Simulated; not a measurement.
# How λ of RhGe changes with the meshes

RhGe (space group Pnma, No. 62); a = 5.631 Å, b = 3.327 Å and c = 6.362 Å. Computed with PBEsol. λ is the coupling constant of electrons and phonons, and the mesh of the coupling is the one on which the scattering of electrons was summed.

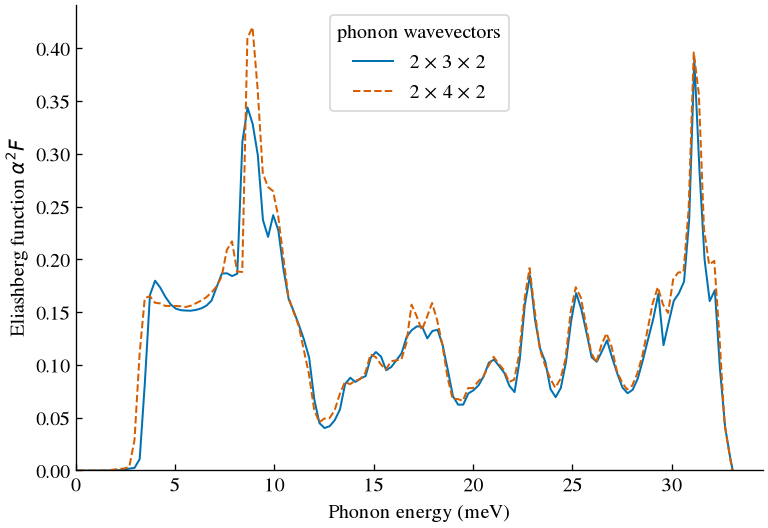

| phonon wavevectors | k-points | mesh of the coupling | λ | mean resistivity at 300 K (μΩ cm) |
| --- | --- | --- | --- | --- |
| 2 × 3 × 2 | 6 × 9 × 4 | 8 × 12 × 8 | 0.671 | 70.2 |
| 2 × 4 × 2 | 6 × 12 × 6 | 12 × 16 × 8 | 0.730 | 75.1 |

From the coarser to the finer set of meshes λ goes from 0.671 to 0.730, a change of 8.8 %. The meshes of electrons and phonons grow together, so the change belongs to both. Halving the mesh of the coupling within the last run changes λ by 12 %, so it is settled no better than that. How far the last value still is from that of endlessly fine meshes can't be read off these runs.

What the underlying runs cost (DFPT phonons and electron-phonon coupling, PBEsol, GeRh, 8 atoms, cutoff 420 eV), all on 1 × NVIDIA GB200 (shared by up to 2 runs) with 16 threads of Arm Neoverse V2, shared host:

| k-mesh | q-mesh | dense mesh | wall time |
| --- | --- | --- | --- |
| 6×9×4 | 2×3×2 | 8×12×8 | 2.3 min |
| 6×12×6 | 2×4×2 | 12×16×8 | 3.7 min |
